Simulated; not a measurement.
**Charge state 0 of Ti_Al in AlN (F-43m)**

Wanted: the geometry of Ti_Al at charge 0 in AlN (F-43m), and the states that it brings. We take a cell of 54 host atoms with 1 Al taken out and 1 Ti put in.

Method: plane-wave PAW DFT, r2SCAN; relaxation and single points of a defect supercell.

### 1. The structure

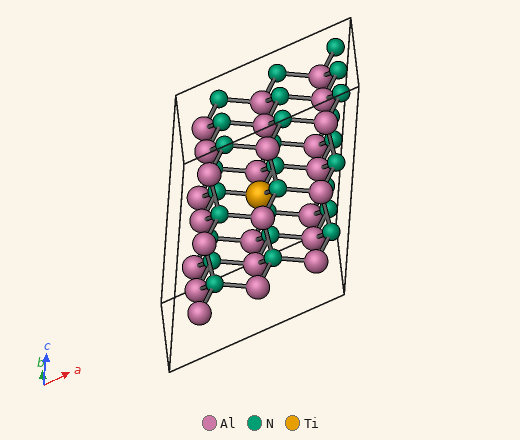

The cell as given, slightly off an axis (aluminium pink, nitrogen teal, titanium orange).

The cell holds 54 atoms: 26 Al, 27 N and 1 Ti. Cell: a = 9.269 Å, b = 9.269 Å, c = 9.269 Å, α = 60.0°, β = 60.0°, γ = 60.0°. It derives from AlN (space group F-43m). Nearest the centre at fractional (0.333, 0.667, 0.667): Ti35 at 0.00 Å, N34 at 1.89 Å, N30 at 1.89 Å, N18 at 1.89 Å, N36 at 1.89 Å, Al23 at 3.09 Å, Al31 at 3.09 Å, Al5 at 3.09 Å.

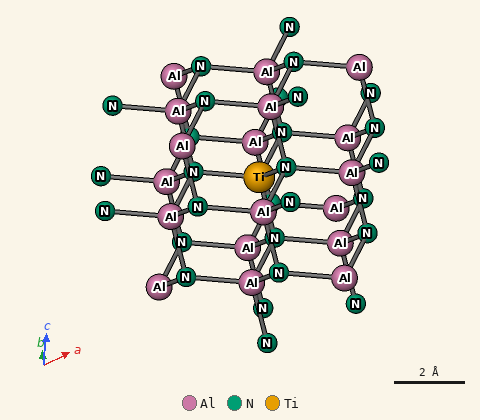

The atoms within 5 Å of the centre.

Structure file:

```xyz
54
Lattice="0.0000 6.5542 6.5542 6.5542 0.0000 6.5542 6.5542 6.5542 0.0000" Properties=species:S:1:pos:R:3 pbc="T T T"
Al    0.0000    0.0000    0.0000
N     1.0924    1.0924    1.0924
Al    2.1847    2.1847    0.0000
N     3.2771    3.2771    1.0924
Al    4.3695    4.3695    0.0000
N     5.4618    5.4618    1.0924
Al    2.1847    0.0000    2.1847
N     3.2771    1.0924    3.2771
Al    4.3695    2.1847    2.1847
N     5.4618    3.2771    3.2771
Al    6.5542    4.3695    2.1847
N     7.6466    5.4618    3.2771
Al    4.3695    0.0000    4.3695
N     5.4618    1.0924    5.4618
Al    6.5542    2.1847    4.3695
N     7.6466    3.2771    5.4618
Al    8.7389    4.3695    4.3695
N     9.8313    5.4618    5.4618
Al    0.0000    2.1847    2.1847
N     1.0924    3.2771    3.2771
Al    2.1847    4.3695    2.1847
N     3.2771    5.4618    3.2771
Al    4.3695    6.5542    2.1847
N     5.4618    7.6466    3.2771
Al    2.1847    2.1847    4.3695
N     3.2771    3.2771    5.4618
Al    4.3695    4.3695    4.3695
N     5.4618    5.4618    5.4618
Al    6.5542    6.5542    4.3695
N     7.6466    7.6466    5.4618
Al    4.3695    2.1847    6.5542
N     5.4618    3.2771    7.6466
Al    6.5542    4.3695    6.5542
N     7.6466    5.4618    7.6466
Ti    8.7389    6.5542    6.5542
N     9.8313    7.6466    7.6466
Al    0.0000    4.3695    4.3695
N     1.0924    5.4618    5.4618
Al    2.1847    6.5542    4.3695
N     3.2771    7.6466    5.4618
Al    4.3695    8.7389    4.3695
N     5.4618    9.8313    5.4618
Al    2.1847    4.3695    6.5542
N     3.2771    5.4618    7.6466
Al    4.3695    6.5542    6.5542
N     5.4618    7.6466    7.6466
Al    6.5542    8.7389    6.5542
N     7.6466    9.8313    7.6466
Al    4.3695    4.3695    8.7389
N     5.4618    5.4618    9.8313
Al    6.5542    6.5542    8.7389
N     7.6466    7.6466    9.8313
Al    8.7389    8.7389    8.7389
N     9.8313    9.8313    9.8313
```

Known beforehand: the electronic dielectric constant, 4.64, and the static one, 8.51, computed on the host (DFPT, PBEsol, on the r2SCAN cell), and a cell off the functional's own equilibrium shifts the ionic part.

The cell's shortest repeat is 9.3 Å.

The run is spin-polarised, with the moment locked to 1 μB.

### 2. Relaxing the atoms, r2SCAN

Each atom starts 0.05 Å or so off its site in a random direction: a symmetric start keeps its symmetry, and would miss off-centre moves and Jahn–Teller distortions. Forces are taken at one point at (¼, ¼, ¼). The electron count is odd, so at least one spin is unpaired; this run locks the moment at 1 μB.

File q0_M1.relax/input.yaml:

```yaml
crystal:
  lattice:
    - [0.0, 6.55418986, 6.55418986]
    - [6.55418986, 0.0, 6.55418986]
    - [6.55418986, 6.55418986, 0.0]
  atoms:
    - { symbol: Al, position: [0.0, 0.0, 0.0] }
    - { symbol: "N", position: [0.08333333, 0.08333333, 0.08333333] }
    - { symbol: Al, position: [0.0, 0.0, 0.33333333] }
    - { symbol: "N", position: [0.08333333, 0.08333333, 0.41666667] }
    - { symbol: Al, position: [0.0, 0.0, 0.66666667] }
    - { symbol: "N", position: [0.08333333, 0.08333333, 0.75] }
    - { symbol: Al, position: [0.0, 0.33333333, 0.0] }
    - { symbol: "N", position: [0.08333333, 0.41666667, 0.08333333] }
    - { symbol: Al, position: [0.0, 0.33333333, 0.33333333] }
    - { symbol: "N", position: [0.08333333, 0.41666667, 0.41666667] }
    - { symbol: Al, position: [0.0, 0.33333333, 0.66666667] }
    - { symbol: "N", position: [0.08333333, 0.41666667, 0.75] }
    - { symbol: Al, position: [0.0, 0.66666667, 0.0] }
    - { symbol: "N", position: [0.08333333, 0.75, 0.08333333] }
    - { symbol: Al, position: [0.0, 0.66666667, 0.33333333] }
    - { symbol: "N", position: [0.08333333, 0.75, 0.41666667] }
    - { symbol: Al, position: [0.0, 0.66666667, 0.66666667] }
    - { symbol: "N", position: [0.08333333, 0.75, 0.75] }
    - { symbol: Al, position: [0.33333333, 0.0, 0.0] }
    - { symbol: "N", position: [0.41666667, 0.08333333, 0.08333333] }
    - { symbol: Al, position: [0.33333333, 0.0, 0.33333333] }
    - { symbol: "N", position: [0.41666667, 0.08333333, 0.41666667] }
    - { symbol: Al, position: [0.33333333, 0.0, 0.66666667] }
    - { symbol: "N", position: [0.41666667, 0.08333333, 0.75] }
    - { symbol: Al, position: [0.33333333, 0.33333333, 0.0] }
    - { symbol: "N", position: [0.41666667, 0.41666667, 0.08333333] }
    - { symbol: Al, position: [0.33333333, 0.33333333, 0.33333333] }
    - { symbol: "N", position: [0.41666667, 0.41666667, 0.41666667] }
    - { symbol: Al, position: [0.33333333, 0.33333333, 0.66666667] }
    - { symbol: "N", position: [0.41666667, 0.41666667, 0.75] }
    - { symbol: Al, position: [0.33333333, 0.66666667, 0.0] }
    - { symbol: "N", position: [0.41666667, 0.75, 0.08333333] }
    - { symbol: Al, position: [0.33333333, 0.66666667, 0.33333333] }
    - { symbol: "N", position: [0.41666667, 0.75, 0.41666667] }
    - { symbol: Ti, position: [0.33333333, 0.66666667, 0.66666667], spin: 1.0 }
    - { symbol: "N", position: [0.41666667, 0.75, 0.75] }
    - { symbol: Al, position: [0.66666667, 0.0, 0.0] }
    - { symbol: "N", position: [0.75, 0.08333333, 0.08333333] }
    - { symbol: Al, position: [0.66666667, 0.0, 0.33333333] }
    - { symbol: "N", position: [0.75, 0.08333333, 0.41666667] }
    - { symbol: Al, position: [0.66666667, 0.0, 0.66666667] }
    - { symbol: "N", position: [0.75, 0.08333333, 0.75] }
    - { symbol: Al, position: [0.66666667, 0.33333333, 0.0] }
    - { symbol: "N", position: [0.75, 0.41666667, 0.08333333] }
    - { symbol: Al, position: [0.66666667, 0.33333333, 0.33333333] }
    - { symbol: "N", position: [0.75, 0.41666667, 0.41666667] }
    - { symbol: Al, position: [0.66666667, 0.33333333, 0.66666667] }
    - { symbol: "N", position: [0.75, 0.41666667, 0.75] }
    - { symbol: Al, position: [0.66666667, 0.66666667, 0.0] }
    - { symbol: "N", position: [0.75, 0.75, 0.08333333] }
    - { symbol: Al, position: [0.66666667, 0.66666667, 0.33333333] }
    - { symbol: "N", position: [0.75, 0.75, 0.41666667] }
    - { symbol: Al, position: [0.66666667, 0.66666667, 0.66666667] }
    - { symbol: "N", position: [0.75, 0.75, 0.75] }
  host:
    repeats: [3, 3, 3]
    atoms:
      - { symbol: Al, position: [0.0, 0.0, 0.0] }
      - { symbol: "N", position: [0.25, 0.25, 0.25] }
basis:
  ecutwfc: 500
  xc_grid: 2
hamiltonian:
  xc: r2scan
  pseudopotentials: { kind: paw, paw: { folder: soft_1 } }
kpoints:
  mp_grid: { grid: [1, 1, 1], shift: [0.25, 0.25, 0.25] }
magnetization:
  spin_polarized: true
  initial_magnetization: 1
  spin_locking: { lock_magnetization: hard }
scf:
  occupations: { method: fixed }
  max_iter: 60
output:
  forces: true
  charged_corrections:
    epsilon: 4.64
    static_epsilon: 8.51
    defect_position: [0.333333, 0.666667, 0.666667]
relax:
  f_tol: 0.02
  max_steps: 80
  random_displacement: { amplitude: 0.05, seed: 882 }
checkpoint:
  write: "../q0_M1.relax.run"
  compress: false
  write_wavefunctions: true
  write_every: 100000
```

On the command line:

```sh
> dft run input.yaml --threads 4 --pin off --max-ram 7536MiB --backend cpu --events-out ev --progress --plain --runs-dir out
```

Numbers of over 12 decimals in the logs are rounded to 6 here.

The log of the run:

```text
[... repeated set-up lines and file paths are left out, and long positions are rounded to six places ...]
Warning: This run holds its total moment fixed (magnetization.spin_locking.lock_magnetization: hard) and mixes its density by anderson or broyden (scf.mixing.algorithm, typed or taken by auto). [...]
Engine: dft, aarch64-unknown-linux-gnu
Pseudopotentials: kind: paw
Pseudopotential: Al, paw, valence charge 3, recommended cutoff 500 eV (meta_gga), soft_1/Al.paw
Pseudopotential: N, paw, valence charge 5, recommended cutoff 500 eV (meta_gga), soft_1/N.paw
Pseudopotential: Ti, paw, valence charge 12, recommended cutoff 500 eV (meta_gga), soft_1/Ti.paw
Functional definition: r2SCAN
  parameter k0 = 0.174
  parameter k1 = 0.065
  parameter a1 = 4.9479
  exchange = r2scan_x(k0 = k0, k1 = k1, a1 = a1)
  correlation = r2scan_c
Crystal: 54 atoms, lattice volume = 563.102 Å³
Basis set: ecut = 500 eV, 14331 PW (Γ), exchange–correlation on 144×144×144 points (8 copies of the dense FFT grid, shifted against one another)
Bands: 167, of which v1, the nominal top of the filled ones, is band 113 counted from 1 (112 counted from 0)
Symmetry: 1 space group operations
k-points: 1
Non-local potential: Al, projectors of the file, l = 0: 2, l = 1: 2, l = 2: 1
Non-local potential: N, projectors of the file, l = 0: 2, l = 1: 2, l = 2: 1
Non-local potential: Ti, projectors of the file, l = 0: 3, l = 1: 2, l = 2: 3, l = 3: 1
PAW form: soft (Blöchl's): semilocal exchange-correlation on the pseudo side does not see the compensation charge
PAW frozen core: Al, regenerated for the run's functional (the file was generated under x = pbe(κ = 0.804, μ = 0.219515), c = pbe(β = 0.066725))
PAW frozen core: N, regenerated for the run's functional (the file was generated under x = pbe(κ = 0.804, μ = 0.219515), c = pbe(β = 0.066725))
PAW frozen core: Ti, regenerated for the run's functional (the file was generated under x = pbe(κ = 0.804, μ = 0.219515), c = pbe(β = 0.066725))
PAW one-centre angular grid: Al, 302 points (default); XC on 160 Gauss nodes
PAW one-centre angular grid: N, 302 points (default); XC on 160 Gauss nodes
PAW one-centre angular grid: Ti, 590 points (default); XC on 160 Gauss nodes
Initial density: superposition of atomic densities (chi_scale 0.1, normalization cell, long waves kept (reshape's long-wave potential 0.19 eV rms))
Starting moments: Σ|m| = 1 μB on 1 of 54 sites
Initial wavefunctions: pseudopotential atomic-orbital guess
Functional: x = r2scan, c = r2scan; τ floored in thin density (d = 2e-4 eV/Å³)
SCF iter   1: F=—  HF=-27056.100675 eV  |F-HF|=—  |Δ(HF+E_count)|=         —  Δρ=6.82e-2 (↑6.82e-2 ↓6.78e-2)  dr2=1.34e2  dr2_τ=3.65e0  dr2_m=1.98e-1  M=1.000 μB ∫|m|=1.188 μB  β_m=1.20  ethr=3.10e-3  ⟨swp⟩=5.0  Hψ=1060  notcnv=0  defer=100
preconditioner: auto → Resta (q_TF=auto, 2.341 Å⁻¹)  ε∞=3.5  [insulator: Δε(μ)=0.043 eV  Ē_g=14.677 eV  n_scr=112 (ndim 8)  ℏωp=23.1 eV  f_vac=0.000  ε∞_Penn≈3.5]
spin=Collinear: Resta preconditioning applied to the charge; magnetization (m = ρ↑ − ρ↓) channel mixes plain (no charge-response kernel on spin).
SCF iter   2: F=—  HF=-27030.138236 eV  |F-HF|=—  |Δ(HF+E_count)|=    2.60e1  Δρ=3.63e-2 (↑3.60e-2 ↓3.63e-2)  dr2=3.85e1  dr2_τ=2.65e-1  dr2_m=1.01e-2  M=1.000 μB ∫|m|=1.172 μB  β_m=1.20  ethr=3.10e-3  ⟨swp⟩=3.0  Hψ=598  notcnv=0  defer=100  κ⁻¹=1.0e0(r=1)
SCF iter   3: F=—  HF=-27025.402668 eV  |F-HF|=—  |Δ(HF+E_count)|=    4.74e0  Δρ=1.78e-2 (↑1.78e-2 ↓1.78e-2)  dr2=4.40e0  dr2_τ=5.01e-2  dr2_m=7.73e-3  M=1.000 μB ∫|m|=1.164 μB  β_m=1.20  ethr=3.10e-3  ⟨swp⟩=3.0  Hψ=722  notcnv=0  defer=99  κ⁻¹=6.2e-2(r=2)
SCF iter   4: F=—  HF=-27025.960131 eV  |F-HF|=—  |Δ(HF+E_count)|=   5.57e-1  Δρ=1.20e-2 (↑1.20e-2 ↓1.20e-2)  dr2=1.64e0  dr2_τ=2.38e-2  dr2_m=5.83e-4  M=1.000 μB ∫|m|=1.170 μB  β_m=1.20  ethr=1.96e-3  ⟨swp⟩=2.0  Hψ=303  notcnv=0  defer=102  κ⁻¹=5.7e-3(r=3)
SCF iter   5: F=—  HF=-27026.132727 eV  |F-HF|=—  |Δ(HF+E_count)|=   1.73e-1  Δρ=3.21e-3 (↑3.21e-3 ↓1.83e-3)  dr2=9.11e-2  dr2_τ=2.70e-3  dr2_m=1.31e-2  M=1.000 μB ∫|m|=1.181 μB  β_m=1.20  ethr=7.29e-4  ⟨swp⟩=3.0  Hψ=486  notcnv=0  defer=101  κ⁻¹=8.1e-4(r=4)
SCF iter   6: F=—  HF=-27026.150094 eV  |F-HF|=—  |Δ(HF+E_count)|=   1.74e-2  Δρ=1.47e-3 (↑1.47e-3 ↓1.27e-3)  dr2=2.91e-2  dr2_τ=5.01e-4  dr2_m=5.97e-4  M=1.000 μB ∫|m|=1.159 μB  β_m=1.20  ethr=4.05e-5  ⟨swp⟩=3.0  Hψ=529  notcnv=0  defer=105  κ⁻¹=3.3e-4(r=5)
SCF iter   7: F=—  HF=-27026.154579 eV  |F-HF|=—  |Δ(HF+E_count)|=   4.49e-3  Δρ=7.30e-4 (↑7.30e-4 ↓7.11e-4)  dr2=6.10e-3  dr2_τ=1.13e-4  dr2_m=2.32e-5  M=1.000 μB ∫|m|=1.145 μB  β_m=1.20  ethr=1.29e-5  ⟨swp⟩=4.0  Hψ=477  notcnv=0  defer=105  κ⁻¹=4.0e-5(r=6)
SCF iter   8: F=—  HF=-27026.155481 eV  |F-HF|=—  |Δ(HF+E_count)|=   9.01e-4  Δρ=4.39e-4 (↑4.39e-4 ↓4.03e-4)  dr2=2.16e-3  dr2_τ=3.20e-5  dr2_m=5.14e-5  M=1.000 μB ∫|m|=1.144 μB  β_m=1.20  ethr=2.71e-6  ⟨swp⟩=2.0  Hψ=569  notcnv=0  defer=105  κ⁻¹=1.2e-5(r=7)
SCF iter   9: F=—  HF=-27026.156306 eV  |F-HF|=—  |Δ(HF+E_count)|=   8.25e-4  Δρ=1.31e-4 (↑1.31e-4 ↓1.03e-4)  dr2=1.98e-4  dr2_τ=2.23e-6  dr2_m=5.17e-6  M=1.000 μB ∫|m|=1.144 μB  β_m=1.20  ethr=9.59e-7  ⟨swp⟩=2.0  Hψ=471  notcnv=0  defer=105  κ⁻¹=9.2e-7(r=8)
[...]
relax step   8: F+E_penalty+E_count = -27027.98046415 eV  Δ(F+E_penalty+E_count) = -2.279e-4 eV  max|allowed force component| = 2.549e-2 eV/Å  Δτ_max = 0.0030 Å  (8 SCF iters, accepted)
relax step   9: F+E_penalty+E_count = -27027.98058102 eV  Δ(F+E_penalty+E_count) = -1.169e-4 eV  max|allowed force component| = 2.780e-2 eV/Å  Δτ_max = 0.0030 Å  (8 SCF iters, accepted)
relax step  10: F+E_penalty+E_count = -27027.98081396 eV  Δ(F+E_penalty+E_count) = -2.329e-4 eV  max|allowed force component| = 2.975e-2 eV/Å  Δτ_max = 0.0094 Å  (12 SCF iters, accepted)
relax step  11: F+E_penalty+E_count = -27027.98110552 eV  Δ(F+E_penalty+E_count) = -2.916e-4 eV  max|allowed force component| = 2.114e-2 eV/Å  Δτ_max = 0.0162 Å  (9 SCF iters, dr2 threshold 8.85e-7 eV, accepted)
[...]
relax step  12: F+E_penalty+E_count = -27027.98132962 eV  Δ(F+E_penalty+E_count) = -2.241e-4 eV  max|allowed force component| = 1.251e-2 eV/Å  Δτ_max = 0.0184 Å  (13 SCF iters, accepted)
NSCF: frozen V_eff on 1 k-points
the band table was solved once a step of the walk had ended and its energy, with any forces and stress, was formed, with the checks that follow a solve (1910 applications of the Hamiltonian). They found nothing against the state; [...]
iter 1 solved again at ethr=3.72e-12 eV; its pass at ethr=3.10e-3 eV (dr2=8.37e-9 eV) is discarded
SCF iter   1: F=—  HF=-27027.981330 eV  |F-HF|=—  |Δ(HF+E_count)|=         —  Δρ=1.19e-6 (↑1.19e-6 ↓9.37e-7)  dr2=8.36e-9  dr2_τ=1.94e-10  dr2_m=3.15e-10  M=1.000 μB ∫|m|=1.143 μB  β_m=1.20  ethr=3.72e-12  ⟨swp⟩=1.0  Hψ=934  notcnv=0
SCF iter   2: F=-27027.981330 eV  HF=-27027.981330 eV  |F-HF|=7.47e-9  |Δ(HF+E_count)|=   5.82e-9  Δρ=1.01e-6 (↑1.01e-6 ↓7.71e-7)  dr2=6.06e-9  dr2_τ=1.04e-10  dr2_m=1.41e-10  M=1.000 μB ∫|m|=1.143 μB  ethr=3.72e-12  ⟨swp⟩=2.0  Hψ=565  notcnv=0
SCF 13 converged in 2 iterations: F = -27027.981330 eV  dr2 = 6.06e-9
NSCF: frozen V_eff on 1 k-points
the band table was solved once a step of the walk had ended and its energy, with any forces and stress, was formed, with the checks that follow a solve (1280 applications of the Hamiltonian). They found nothing against the state; [...]
SCF converged after 2 iterations
Stability not checked: this state was not tested for a lower state beside it, because the mixer in use, unlike msr1, does not test its closes by its own steps (another_mixer; see scf.mixing.algorithm and scf.lower_state_search)
Magnetization: 1.0000 μB (113.0000 up, 112.0000 down)
Absolute magnetization: 1.1356 μB (∫|ρ↑−ρ↓|, with the PAW one-centre terms)
Spin contamination: 0.0041 ħ² per cell (⟨S²⟩ above its minimum at these occupations)
Per-site moments (μB) at R_I (Å): [(0.000122605, 0.779912), (0.00021049, 0.779697), (0.000141164, 0.780176), [... 51 left out ...]
Free energy (F): -27027.981330 eV
Harris-Foulkes:  -27027.981330 eV  (|F-HF|=7.47e-9)
Internal energy: -27027.981330 eV  (E = F + TS)
E sigma→0 (E₀):  -27027.981330 eV
Fermi energy:    10.717813 (↑ 10.717813, ↓ 6.838528) eV
--- Per-component energies (eV) ---
  E_band       = 129.391338
  E_kinetic    = 4529.655115
  E_local      = -7133.326851  (includes V_loc(G=0)·N_el)
  E_nonlocal   = 1229.540652
  E_hartree    = 2740.640622
  E_xc         = -2677.733292
  E_vxc        = -3312.746120  (∫ρ·V_xc dr)
  E_paw        = -16912.891248  (= ΣΔE_a)
  E_vpaw       = -843.675688  (= ΣTr[D̂ρ^β])
  E_aug_tail   = -0.000202  (compensation charges beyond the density's cutoff)
  E_vtau       = 178.663050  (kinetic-family band-sum trace: ∫τ·v_τ [+ j·A + Jᵃ·Aᵃ] dr)
  E_ewald      = -8801.251608
  E_core_change = -2.614517  (= ΣΔE_core)
  E_smearing   = -0.000000  (= −TS)
  E_closure    = -0.000000  (closes the sum)
  Σ components = -27027.981330   (vs F -27027.981330, Δ=0.00e0)
--- Forces (eV/Å), atoms counted from 1 ---
  atom   1  Al    -0.00513233     0.00043797    -0.00090632
  atom   2  N     -0.00009525     0.00094320     0.00281139
  [... 2 atoms left out ...]
  atom   5  Al    -0.00405421    -0.00226992     0.00423479
  [... 7 atoms left out ...]
  atom  13  Al    -0.00781791     0.00534510     0.00065594
  [... 4 atoms left out ...]
  atom  18  N      0.01259688     0.00536874     0.00663014
  [... 4 atoms left out ...]
  atom  23  Al    -0.00060604    -0.00511747     0.00159881
  [... 6 atoms left out ...]
  atom  30  N     -0.00326279    -0.00208135     0.00421112
  atom  31  Al    -0.00490163    -0.00412671    -0.00368696
  [... 2 atoms left out ...]
  atom  34  N     -0.00620252     0.00095654    -0.01107452
  atom  35  Ti    -0.00364662    -0.00101644    -0.00942287
  atom  36  N      0.00732539    -0.00090910    -0.00657092
  [... 16 atoms left out ...]
  atom  53  Al     0.00322153     0.00151200     0.00088674
  [... 1 atom left out ...]
  max |Σ_I F_I| component: 5.73e-3 eV/Å
--- Band table (eV) ---
  k-point 0 ↑: bands = ["-49.5484", "-25.0263", "-24.8837", "-24.8709", [... 159 left out ...] "18.1678", "18.1837", "18.2546", "18.2658"]
  k-point 0 ↓: bands = ["-48.6394", "-24.7206", "-23.6361", "-23.6080", [... 159 left out ...] "18.2034", "18.2329", "18.2809", "18.3132"]
--- Relaxed structure (12 steps of the walk, 12 accepted, 0 SCFs on fresh bases) ---
  F+E_penalty+E_count = -27027.98132962 eV   max|allowed force component| = 1.251e-2 eV/Å
  atoms:
    - { symbol: Al, position: [-0.000437, -0.000495, 0.000681] }
    - { symbol: N, position: [0.083050, 0.083129, 0.084346] }
    [... 2 atoms left out ...]
    - { symbol: Al, position: [-0.002879, 0.000468, 0.668190] }
    [... 7 atoms left out ...]
    - { symbol: Al, position: [-0.002863, 0.666336, 0.003545] }
    [... 4 atoms left out ...]
    - { symbol: N, position: [0.070244, 0.752278, 0.755814] }
    [... 4 atoms left out ...]
    - { symbol: Al, position: [0.332708, 0.001845, 0.667330] }
    [... 6 atoms left out ...]
    - { symbol: N, position: [0.419032, 0.403653, 0.756013] }
    - { symbol: Al, position: [0.333802, 0.667016, 0.001290] }
    [... 2 atoms left out ...]
    - { symbol: N, position: [0.421599, 0.755021, 0.405486] }
    - { symbol: Ti, position: [0.331957, 0.665743, 0.668118] }
    - { symbol: N, position: [0.421590, 0.754575, 0.752816] }
    [... 16 atoms left out ...]
    - { symbol: Al, position: [0.668754, 0.665808, 0.667184] }
    [... 1 atom left out ...]
```

It took 5.1 min on 4 threads of Arm Neoverse V1, shared host; peak memory 1.9 GiB.

[end of part 1 of 2]

[Logs are printed without paths, hosts, clocks, repeated set-up lines and the standing remarks that a program may print on its own settings, such as how far it seeks lower states.]

[Hosts, paths, dates, database ids (printed as entryN), source tags and the programs' standing remarks are cut or masked in the printed files.]

[A defect's name tells the site on which it was built; relaxed atoms can leave that site.]

[For some hosts the program warned that the k-mesh of the response run may be too coarse for force constants and the static dielectric constant; such warnings are not shown here.]
